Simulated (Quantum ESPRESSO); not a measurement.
## How biaxial strain moves the moments of Mn3InC

Aim: follow moments and order energies of Mn3InC with biaxial strain.

Calculated with Quantum ESPRESSO 7.5; PBE; plane waves with GBRV 1.5 PBE potentials, no spin-orbit coupling.

## (1) Set-up

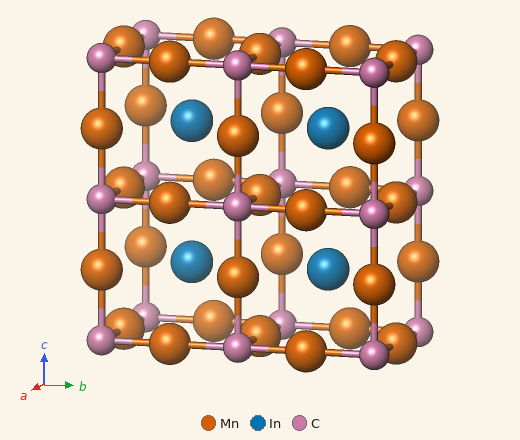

The starting structure, seen slightly off an axis (manganese orange, indium blue, carbon pink). 1×2×2 cells are drawn. Some periodic images of atoms are drawn too.

The cell comes from Materials Project 2023-11-01, a database of computed structures, and need not be the stable phase.

## (2) Biaxial 0.96, ferro +++

Lengths in the Cartesian xy plane scale by the factor; z is kept. Atoms keep their fractional places. Seeded atoms are those given a starting moment.

The input, pw.in:

```
&CONTROL
  calculation = 'scf'
  prefix = 'pwscf'
  outdir = './tmp'
  pseudo_dir = './pseudo'
  disk_io = 'nowf'
  tprnfor = .true.
  tstress = .true.
/
&SYSTEM
  ibrav = 0
  nat = 5
  ntyp = 3
  ecutwfc = 40
  ecutrho = 280
  nbnd = 46
  occupations = 'smearing'
  smearing = 'fd'
  degauss = 0.00367493
  nspin = 2
  starting_magnetization(1) = 0.2333
  starting_magnetization(2) = 0
  starting_magnetization(3) = 0
/
&ELECTRONS
  conv_thr = 1d-08
  electron_maxstep = 150
  mixing_beta = 0.3
/
ATOMIC_SPECIES
Mn     54.9380 mn_pbe_v1.5.uspp.F.UPF
In    114.8180 in_pbe_v1.4.uspp.F.UPF
C      12.0110 c_pbe_v1.2.uspp.F.UPF
CELL_PARAMETERS angstrom
   3.7907184000    0.0000000000    0.0000000000
   0.0000000000    3.7907184000    0.0000000000
   0.0000000000    0.0000000000    3.9486650000
ATOMIC_POSITIONS crystal
Mn      0.5000000000    0.0000000000    0.0000000000
Mn      0.0000000000    0.0000000000    0.5000000000
Mn      0.0000000000    0.5000000000    0.0000000000
In      0.5000000000    0.5000000000    0.5000000000
C       0.0000000000    0.0000000000    0.0000000000
K_POINTS automatic
8 8 8 0 0 0
```

The run is started by

```console
$ OMP_NUM_THREADS=1 mpirun -n 2 pw.x -nk 2 -in pw.in > pw.out
```

The log of the run:

```text
Program PWSCF v.7.5 starts

     Message from routine setup:
     using ibrav=0 with symmetry is DISCOURAGED, use correct ibrav instead

     K-points division:     npool     =       2
     Subspace diagonalization in iterative solution of the eigenvalue problem:

     bravais-lattice index     =            0
     lattice parameter (alat)  =       7.1634  a.u.
     unit-cell volume          =     382.9040 (a.u.)^3
     number of atoms/cell      =            5
     number of atomic types    =            3
     number of electrons       =        62.00
     number of Kohn-Sham states=           46
     kinetic-energy cutoff     =      40.0000  Ry
     charge density cutoff     =     280.0000  Ry
     scf convergence threshold =      1.0E-08
     mixing beta               =       0.3000
     number of iterations used =            8  plain     mixing
     Exchange-correlation= SLA  PW   PBE  PBE
                           (   1   4   3   4   0   0   0)

     celldm(1)=   7.163420  celldm(2)=   0.000000  celldm(3)=   0.000000
     celldm(4)=   0.000000  celldm(5)=   0.000000  celldm(6)=   0.000000

     crystal axes: (cart. coord. in units of alat)
               a(1) = (   1.000000   0.000000   0.000000 )
               a(2) = (   0.000000   1.000000   0.000000 )
               a(3) = (   0.000000   0.000000   1.041667 )

     reciprocal axes: (cart. coord. in units 2 pi/alat)
               b(1) = (  1.000000  0.000000  0.000000 )
               b(2) = (  0.000000  1.000000  0.000000 )
               b(3) = (  0.000000  0.000000  0.960000 )

     PseudoPot. # 1 for Mn read from file:
     mn_pbe_v1.5.uspp.F.UPF
     Pseudo is Ultrasoft + core correction, Zval = 15.0

     PseudoPot. # 2 for In read from file:
     in_pbe_v1.4.uspp.F.UPF
     Pseudo is Ultrasoft + core correction, Zval = 13.0

     PseudoPot. # 3 for C  read from file:
     c_pbe_v1.2.uspp.F.UPF
     Pseudo is Ultrasoft + core correction, Zval =  4.0

     atomic species   valence    mass     pseudopotential
     Mn               15.00    54.93800     Mn( 1.00)
     In               13.00   114.81800     In( 1.00)
     C                 4.00    12.01100     C ( 1.00)

     Starting magnetic structure
     atomic species   magnetization
     Mn              0.233
     In              0.000
     C               0.000

     16 Sym. Ops., with inversion, found

   Cartesian axes

     site n.     atom                  positions (alat units)
         1        Mn     tau(   1) = (   0.5000000   0.0000000   0.0000000  )
         2        Mn     tau(   2) = (   0.0000000   0.0000000   0.5208333  )
         3        Mn     tau(   3) = (   0.0000000   0.5000000   0.0000000  )
         4        In     tau(   4) = (   0.5000000   0.5000000   0.5208333  )
         5        C      tau(   5) = (   0.0000000   0.0000000   0.0000000  )

     number of k points=    75  Fermi-Dirac smearing, width (Ry)=  0.0037
                       cart. coord. in units 2pi/alat
        k(    1) = (   0.0000000   0.0000000   0.0000000), wk =   0.0019531
        k(    2) = (   0.0000000   0.0000000   0.1200000), wk =   0.0039062
        k(    3) = (   0.0000000   0.0000000   0.2400000), wk =   0.0039062
        k(    4) = (   0.0000000   0.0000000   0.3600000), wk =   0.0039062
        k(    5) = (   0.0000000   0.0000000  -0.4800000), wk =   0.0019531
        [... 70 further k-points ...]

     Dense  grid:    30263 G-vectors     FFT dimensions: (  40,  40,  40)

     Smooth grid:    13063 G-vectors     FFT dimensions: (  30,  30,  32)

     Check: negative core charge=   -0.000049
     Generating pointlists ...
     new r_m :   0.2063 (alat units)  1.4775 (a.u.) for type    1
     new r_m :   0.2917 (alat units)  2.0894 (a.u.) for type    2
     new r_m :   0.2063 (alat units)  1.4775 (a.u.) for type    3

     Initial potential from superposition of free atoms

     starting charge      58.9997, renormalised to      62.0000
     Starting wfcs are   52 randomized atomic wfcs

     Self-consistent Calculation

     iteration #  1     ecut=    40.00 Ry     beta= 0.30
     Davidson diagonalization with overlap
     ethr =  1.00E-02,  avg # of iterations =  3.9

     total energy              =    -776.13787488 Ry
     estimated scf accuracy    <      11.15767859 Ry

     total magnetization       =     4.02 Bohr mag/cell
     absolute magnetization    =     4.45 Bohr mag/cell

     iteration #  2     ecut=    40.00 Ry     beta= 0.30
     Davidson diagonalization with overlap
     ethr =  1.00E-02,  avg # of iterations =  2.6

     total energy              =    -778.27095508 Ry
     estimated scf accuracy    <       1.58911286 Ry

     total magnetization       =     6.76 Bohr mag/cell
     absolute magnetization    =     7.39 Bohr mag/cell

     [... further iterations left out ...]

     iteration # 21     ecut=    40.00 Ry     beta= 0.30
     Davidson diagonalization with overlap
     ethr =  3.81E-10,  avg # of iterations =  2.3

     total energy              =    -778.56974281 Ry
     estimated scf accuracy    <       0.00000011 Ry

     total magnetization       =     4.49 Bohr mag/cell
     absolute magnetization    =     5.00 Bohr mag/cell

     iteration # 22     ecut=    40.00 Ry     beta= 0.30
     Davidson diagonalization with overlap
     ethr =  1.70E-10,  avg # of iterations =  2.6

     Magnetic moment per site  (integrated on atomic sphere of radius R)
     atom   1 (R=0.206)  charge= 11.8912  magn=  1.3055
     atom   2 (R=0.206)  charge= 11.8839  magn=  1.4174
     atom   3 (R=0.206)  charge= 11.8912  magn=  1.3055
     atom   4 (R=0.292)  charge= 10.8558  magn= -0.0461
     atom   5 (R=0.206)  charge=  2.9733  magn= -0.1171

     End of self-consistent calculation

     Number of k-points >= 100: set verbosity='high' to print the bands.

     the Fermi energy is    17.9337 ev

!    total energy              =    -778.56974326 Ry
     estimated scf accuracy    <          3.8E-09 Ry
     smearing contrib. (-TS)   =      -0.00276203 Ry
     internal energy E=F+TS    =    -778.56698122 Ry

     The total energy is F=E-TS. E is the sum of the following terms:
     one-electron contribution =    -292.44832198 Ry
     hartree contribution      =     189.71872183 Ry
     xc contribution           =    -121.49118255 Ry
     ewald contribution        =    -554.34619852 Ry

     total magnetization       =     4.48 Bohr mag/cell
     absolute magnetization    =     4.99 Bohr mag/cell

     convergence has been achieved in  22 iterations

     Forces acting on atoms (cartesian axes, Ry/au):

     atom    1 type  1   force =     0.00000000    0.00000000    0.00000000
     atom    2 type  1   force =     0.00000000    0.00000000    0.00000000
     atom    3 type  1   force =     0.00000000    0.00000000    0.00000000
     atom    4 type  2   force =     0.00000000    0.00000000    0.00000000
     atom    5 type  3   force =     0.00000000    0.00000000    0.00000000

     Total force =     0.000000     Total SCF correction =     0.000000

     Computing stress (Cartesian axis) and pressure

          total   stress  (Ry/bohr**3)                   (kbar)     P=      117.87
   0.00106822   0.00000000   0.00000000          157.14        0.00        0.00
   0.00000000   0.00106822   0.00000000            0.00      157.14        0.00
   0.00000000   0.00000000   0.00026727            0.00        0.00       39.32

=------------------------------------------------------------------------------=
   JOB DONE.
=------------------------------------------------------------------------------=
```

Elapsed: 2.2 min, on 2 MPI ranks of Intel Xeon Platinum 8488C (Sapphire Rapids), shared host; peak memory 0.43 GiB.

Spin moment in the atom's sphere by atom:

```csv
atom,spin moment in the atom's sphere (μB)
Mn1,1.31
Mn2,1.42
Mn3,1.31
In4,-0.05
C5,-0.12
```

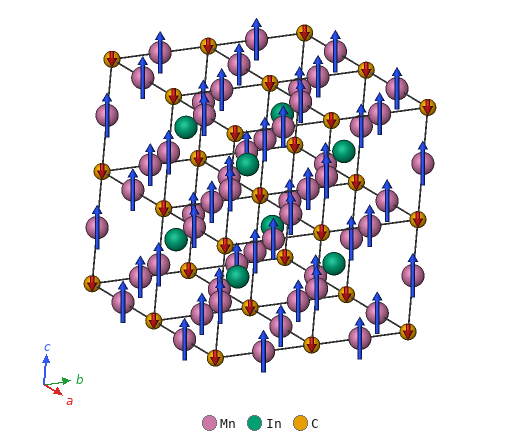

Spin moment in the atom's sphere as arrows, the longest 1.42 μB. Up and down stand for the sign. Arrows give size and sign along the axis of quantisation, drawn up and down the page. Each arrow also spans its atom, so small moments look longer than they are. The two directions have two colours. 2×2×2 cells are drawn. Some periodic images of atoms are drawn too.

Numbers from this step:

```yaml
smearing_term_ts: 0.03758 eV
pressure: 11.79 GPa
magnetization: 4.484 μB
absolute_magnetization: 4.993 μB
final_state: ferromagnetic
```

## (3) Biaxial 0.96, ferri ++-

Changes to pw.in since step 2:

```diff
@@ -12,6 +12,6 @@
   nat = 5
-  ntyp = 3
+  ntyp = 4
   ecutwfc = 40
   ecutrho = 280
-  nbnd = 46
+  nbnd = 43
   occupations = 'smearing'
@@ -21,4 +21,5 @@
   starting_magnetization(1) = 0.2333
-  starting_magnetization(2) = 0
+  starting_magnetization(2) = -0.2333
   starting_magnetization(3) = 0
+  starting_magnetization(4) = 0
 /
@@ -30,3 +31,4 @@
 ATOMIC_SPECIES
-Mn     54.9380 mn_pbe_v1.5.uspp.F.UPF
+Mn1    54.9380 mn_pbe_v1.5.uspp.F.UPF
+Mn2    54.9380 mn_pbe_v1.5.uspp.F.UPF
 In    114.8180 in_pbe_v1.4.uspp.F.UPF
@@ -38,5 +40,5 @@
 ATOMIC_POSITIONS crystal
-Mn      0.5000000000    0.0000000000    0.0000000000
-Mn      0.0000000000    0.0000000000    0.5000000000
-Mn      0.0000000000    0.5000000000    0.0000000000
+Mn1     0.5000000000    0.0000000000    0.0000000000
+Mn1     0.0000000000    0.0000000000    0.5000000000
+Mn2     0.0000000000    0.5000000000    0.0000000000
 In      0.5000000000    0.5000000000    0.5000000000
```

The log of the run:

```text
     [... lines left out ...]
Program PWSCF v.7.5 starts
     [... lines left out ...]
     number of atoms/cell      =            5
     [... lines left out ...]
     number of electrons       =        62.00
     number of Kohn-Sham states=           43
     kinetic-energy cutoff     =      40.0000  Ry
     charge density cutoff     =     280.0000  Ry
     scf convergence threshold =      1.0E-08
     [... lines left out ...]
      8 Sym. Ops., with inversion, found
     [... lines left out ...]
     number of k points=   125  Fermi-Dirac smearing, width (Ry)=  0.0037
     [... lines left out ...]
     iteration # 48     ecut=    40.00 Ry     beta= 0.30
     [... lines left out ...]
[key lines of the parts left out:]
total energy              =    -778.55710971 Ry
total magnetization       =     0.56 Bohr mag/cell
```

It took 8 min on 2 MPI ranks; peak memory 0.53 GiB.

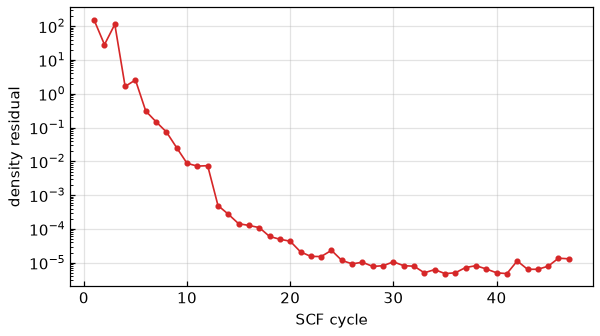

Residual by cycle in this run.

The run was cut off at its time limit.

After 47 cycles the residual stands at 1.3e-5.

## (4) Biaxial 0.96, no spin polarisation

The input, pw.in:

```
&CONTROL
  calculation = 'scf'
  prefix = 'pwscf'
  outdir = './tmp'
  pseudo_dir = './pseudo'
  disk_io = 'nowf'
  tprnfor = .true.
  tstress = .true.
/
&SYSTEM
  ibrav = 0
  nat = 5
  ntyp = 3
  ecutwfc = 40
  ecutrho = 280
  nbnd = 41
  occupations = 'smearing'
  smearing = 'fd'
  degauss = 0.00367493
/
&ELECTRONS
  conv_thr = 1d-08
  electron_maxstep = 150
  mixing_beta = 0.3
/
ATOMIC_SPECIES
Mn     54.9380 mn_pbe_v1.5.uspp.F.UPF
In    114.8180 in_pbe_v1.4.uspp.F.UPF
C      12.0110 c_pbe_v1.2.uspp.F.UPF
CELL_PARAMETERS angstrom
   3.7907184000    0.0000000000    0.0000000000
   0.0000000000    3.7907184000    0.0000000000
   0.0000000000    0.0000000000    3.9486650000
ATOMIC_POSITIONS crystal
Mn      0.5000000000    0.0000000000    0.0000000000
Mn      0.0000000000    0.0000000000    0.5000000000
Mn      0.0000000000    0.5000000000    0.0000000000
In      0.5000000000    0.5000000000    0.5000000000
C       0.0000000000    0.0000000000    0.0000000000
K_POINTS automatic
8 8 8 0 0 0
```

The log of the run:

```text
     [... lines left out ...]
Program PWSCF v.7.5 starts
     [... lines left out ...]
     number of atoms/cell      =            5
     [... lines left out ...]
     number of electrons       =        62.00
     number of Kohn-Sham states=           41
     kinetic-energy cutoff     =      40.0000  Ry
     charge density cutoff     =     280.0000  Ry
     scf convergence threshold =      1.0E-08
     [... lines left out ...]
     16 Sym. Ops., with inversion, found
     [... lines left out ...]
     number of k points=    75  Fermi-Dirac smearing, width (Ry)=  0.0037
     [... lines left out ...]
     iteration # 14     ecut=    40.00 Ry     beta= 0.30
     [... lines left out ...]
     the Fermi energy is    17.7701 ev
!    total energy              =    -778.52876447 Ry
     estimated scf accuracy    <          6.1E-09 Ry
     smearing contrib. (-TS)   =      -0.00640797 Ry
     [... lines left out ...]
     convergence has been achieved in  14 iterations
     [... lines left out ...]
     Total force =     0.000000     Total SCF correction =     0.000000
     [... lines left out ...]
          total   stress  (Ry/bohr**3)                   (kbar)     P=       61.74
     [... lines left out ...]
```

Run time: 44 s. Hardware: 2 MPI ranks; peak memory 0.32 GiB.

Numbers from this step:

| Property | Result |
| --- | --- |
| smearing term TS | 0.08718 eV |
| pressure | 6.174 GPa |
| final state | non-magnetic (no spin polarisation) |

## (5) Biaxial 1.02, no spin polarisation

Changes to pw.in since step 4:

```diff
@@ -30,4 +30,4 @@
 CELL_PARAMETERS angstrom
-   3.7907184000    0.0000000000    0.0000000000
-   0.0000000000    3.7907184000    0.0000000000
+   4.0276383000    0.0000000000    0.0000000000
+   0.0000000000    4.0276383000    0.0000000000
    0.0000000000    0.0000000000    3.9486650000
```

The log of the run:

```text
     [... lines left out ...]
Program PWSCF v.7.5 starts
     [... lines left out ...]
     number of atoms/cell      =            5
     [... lines left out ...]
     number of electrons       =        62.00
     number of Kohn-Sham states=           41
     kinetic-energy cutoff     =      40.0000  Ry
     charge density cutoff     =     280.0000  Ry
     scf convergence threshold =      1.0E-08
     [... lines left out ...]
     16 Sym. Ops., with inversion, found
     [... lines left out ...]
     number of k points=    75  Fermi-Dirac smearing, width (Ry)=  0.0037
     [... lines left out ...]
     iteration # 14     ecut=    40.00 Ry     beta= 0.30
     [... lines left out ...]
     the Fermi energy is    15.3257 ev
!    total energy              =    -778.51042956 Ry
     estimated scf accuracy    <          8.2E-10 Ry
     smearing contrib. (-TS)   =      -0.00735950 Ry
     [... lines left out ...]
     convergence has been achieved in  14 iterations
     [... lines left out ...]
     Total force =     0.000000     Total SCF correction =     0.000000
     [... lines left out ...]
          total   stress  (Ry/bohr**3)                   (kbar)     P=     -174.89
     [... lines left out ...]
```

Run time: 42 s. Hardware: 2 MPI ranks; peak memory 0.27 GiB; 84 s of CPU time.

This step gave:

```yaml
smearing_term_ts: 0.1001 eV
pressure: -17.49 GPa
final_state: non-magnetic (no spin polarisation)
```

## (6) The series

The runs not shown differ from these in the moved quantity alone.

Ferrimagnetic means that a moment over 0.15 μB on a transition or rare-earth metal, induced ones included, opposes the net moment. Final states:

```csv
biaxial,ferro +++,ferri ++-,no spin polarisation
0.96,ferromagnetic,-,non-magnetic
0.98,ferromagnetic,ferrimagnetic,non-magnetic
1,ferromagnetic,ferrimagnetic,non-magnetic
1.02,ferromagnetic,-,non-magnetic
1.04,ferromagnetic,-,-
```

Largest site moment against biaxial:

```csv
biaxial (factor),ferro +++ (μB),ferri ++- (μB)
0.9600,1.42,-
0.9800,1.77,1.98
1.0000,1.87,2.21
1.0200,2.14,-
1.0400,2.55,-
```

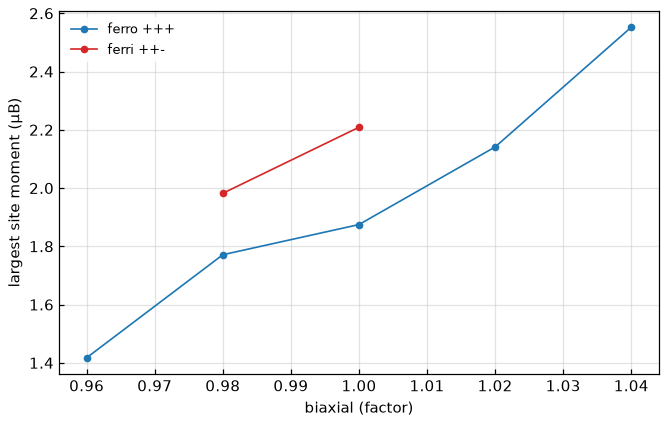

Largest site moment, plotted against biaxial.

Energy less that of the parallel start against biaxial; values in meV a seeded atom:

```csv
biaxial (factor),ferri ++-,no spin polarisation
0.9600,-,186
0.9800,44.5,214
1.0000,40.2,258
1.0200,-,316
1.0400,-,-
```

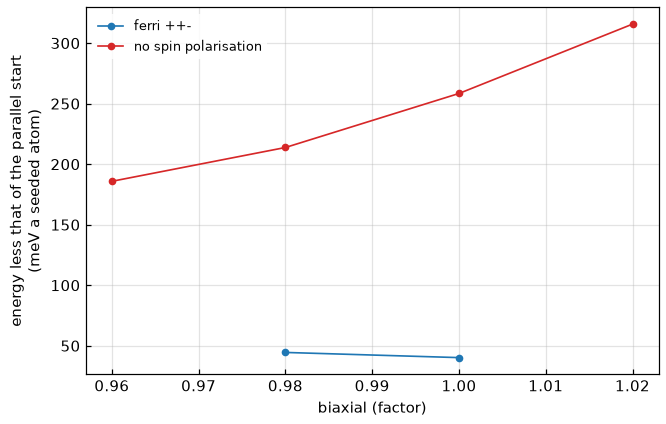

Energy less that of the parallel start against biaxial.

The energy over the lowest by biaxial; values in meV an atom:

```csv
biaxial (factor),ferro +++,ferri ++-,no spin polarisation
0.9600,39.5,-,151
0.9800,8.08,34.8,136
1.0000,0,24.1,155
1.0200,11.5,-,201
1.0400,26.3,-,-
```

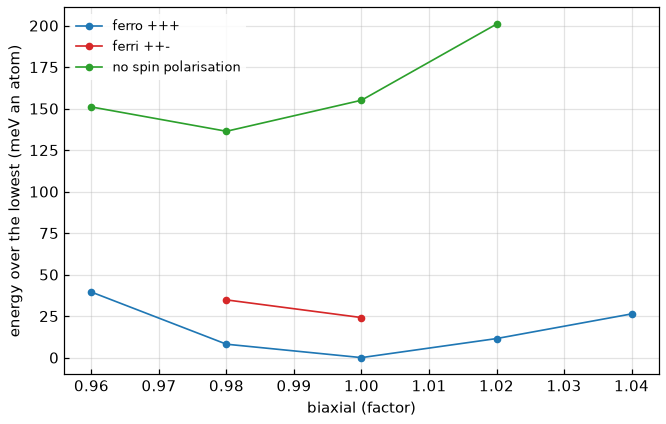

Energy over the lowest, plotted against biaxial.

## (7) Results

```
moment, parallel start       : 1.42 to 2.55 μB
states met from these starts : ferrimagnetic and ferromagnetic
```

The moment of the parallel start goes from 1.42 μB at 0.96 to 2.55 μB at 1.04. The net moment of the cell goes from 4.48 to 7.97 μB. The radius of the spheres follows the nearest distance, so part of the change of the site moments is the spheres'. The largest moment of the start ferri ++- lies between 1.98 and 2.21 μB. Dashes mark runs that did not finish or were not started for lack of time. The start ferri ++- lies over the parallel one at every finished point, by 40.2 to 44.5 meV a seeded atom.

[Logs and program files are shortened in this print: banners, set-up blocks, solver, clock and traceback lines can be left out without a mark of their own.]

[Logs are printed without paths, hosts, clocks, repeated set-up lines and the standing remarks that a program may print on its own settings, such as how far it seeks lower states.]

[Hosts, paths, dates, database ids (printed as entryN), source tags and the programs' standing remarks are cut or masked in the printed files.]

[Where a cell is said to come from a database of computed structures, the database is the Materials Project.]
